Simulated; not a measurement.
**A Fermi-surface study of one free-standing TiBr2 layer cut from the bulk crystal (space group of the slab cell P-3m1)**

Input

```yaml
crystal:
  lattice:
    - [3.62900165, 0.0, 0.0]
    - [-1.81450082, 3.14280762, 0.0]
    - [0.0, 0.0, 16.246]
  atoms:
    - { symbol: Ti, position: [0.0, 0.0, 0.5] }
    - { symbol: Br, position: [0.33333333, 0.66666667, 0.59990151] }
    - { symbol: Br, position: [0.66666667, 0.33333333, 0.40009849] }
basis:
  ecutwfc: 420
kpoints:
  mp_grid: { grid: [24, 24, 1] }
hamiltonian:
  xc: pbe
scf:
  occupations: { method: gaussian, width: 0.05 }
output:
  forces: true
  eigenvalues: true
  eigenstates:
    nscf_kmesh: { grid: [30, 30, 1] }
    top_band: c12
    de_dk: true
    localisation: true
checkpoint:
  write: ck
  compress: false
  write_wavefunctions: false
  write_every: 100000
magnetization:
  noncollinear: true
  spin_orbit: true
```

Run with:

```sh
dft run input.yaml --threads 1 --pin off --max-ram 3072MiB --backend cpu --events-out ev --progress --plain --runs-dir out
```

Computed with an electronic-structure code, DFT PBE, spin-orbit coupling, plane waves, PAW; levels and slopes on a k mesh at the converged density. Non-magnetic. With an inversion centre and no moment every band is doubly degenerate; a pair is shown and named once. The levels come from a k mesh of 30×30×1 points. Cell and positions as given, without relaxation.

Part 1: The sheets

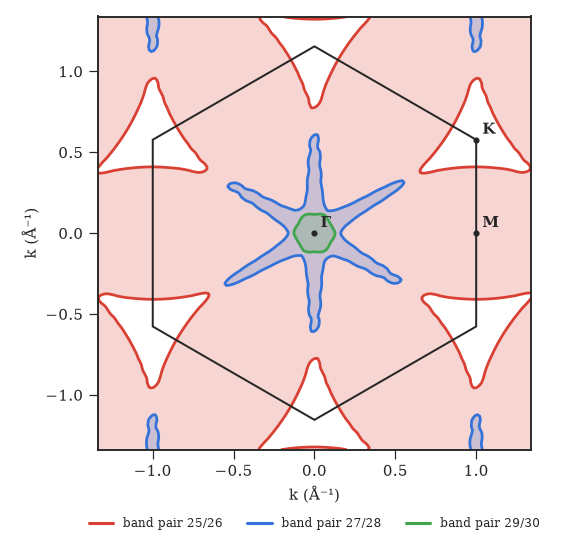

Fermi surface of this layer. Contours mark where each band crosses the level; filled states are shaded.

**Describe the Fermi surface sheet by sheet.**

Three doubly degenerate bands cross the Fermi level.

Band pair 25/26: two hole pockets centred at K (each 5.0 % of the zone).
Band pair 27/28: one electron closed contour centred at Γ (8.6 % of the zone).
Band pair 29/30: one electron pocket centred at Γ (1.3 % of the zone).

**How large is the density of states at the Fermi level?**

The density of states at the Fermi level is 3.4 states/eV per primitive cell.

Part 2: Shifting the Fermi level

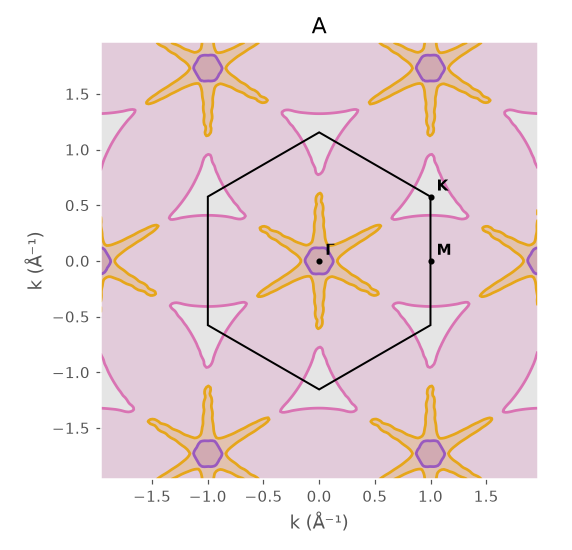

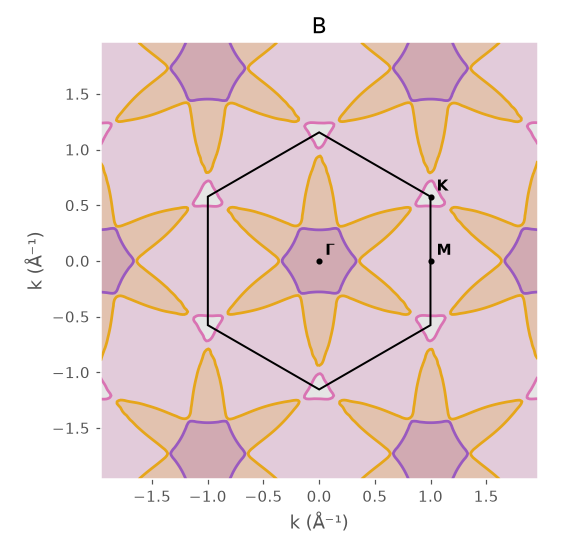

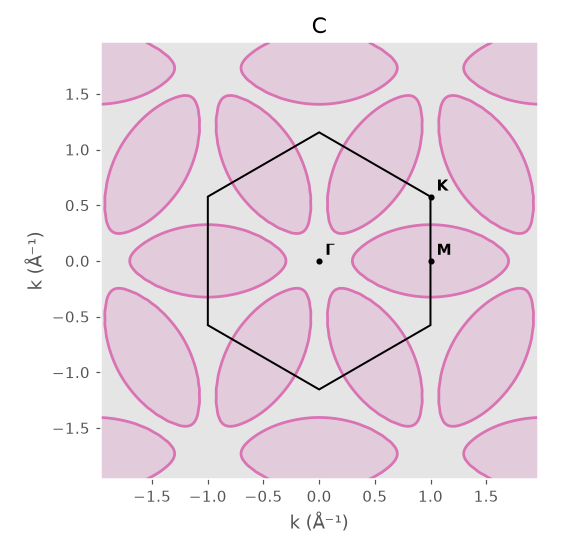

Constant-energy contours of this layer at the Fermi level, 0.25 eV below it and 0.25 eV above it, in shuffled order (rigid bands, one colour a band; states under the level are shaded).

**Which panel is which?**

C lies 0.25 eV below, A is the Fermi surface and B lies 0.25 eV above: electron regions grow and hole regions shrink with energy.

**What does the calculation give for the electrons per cell that each shift takes, and for the density of states?**

Lowering the level removes 0.83 electrons per primitive cell and raising it adds 0.78. The density of states goes from 2.5 through 3.4 to 3.0 states/eV.

Part 3: Cuts and bands

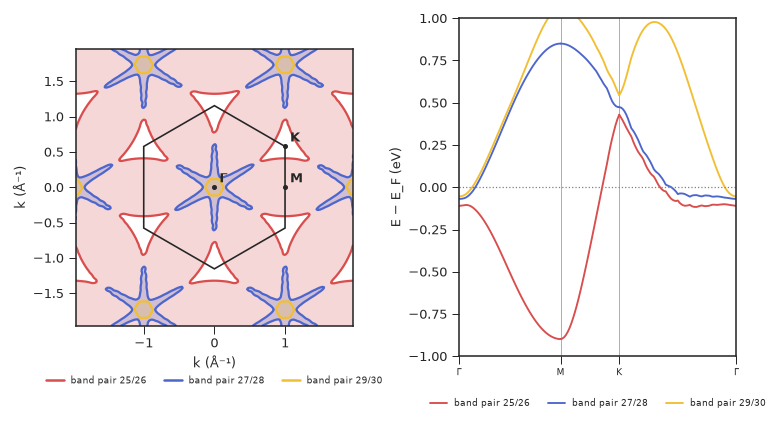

This layer: cut through the Fermi surface in the plane of the sheet, filled states shaded, and the bands that cross the Fermi level.

**For each band, read its level at the labelled points (eV from the Fermi level).**

| band | Γ | K | M |
| --- | --- | --- | --- |
| band pair 25/26 | −0.11 | +0.43 | −0.90 |
| band pair 27/28 | −0.07 | +0.47 | +0.85 |
| band pair 29/30 | −0.05 | +0.55 | above |

Negative values are filled states; "above" and "below" lie outside the plotted window.

No Hubbard term was used, so a compound that is really a magnetic or Mott insulator can come out metallic. Necks and pockets thinner than about two mesh steps aren't resolved, so separate pockets may in truth be joined.

Cost: 3.3 min on 1 thread of Intel(R) Xeon(R) Platinum 8259CL CPU @ 2.50GHz (Skylake/Cascade Lake), with other jobs on the host, peak memory 0.99 GiB.
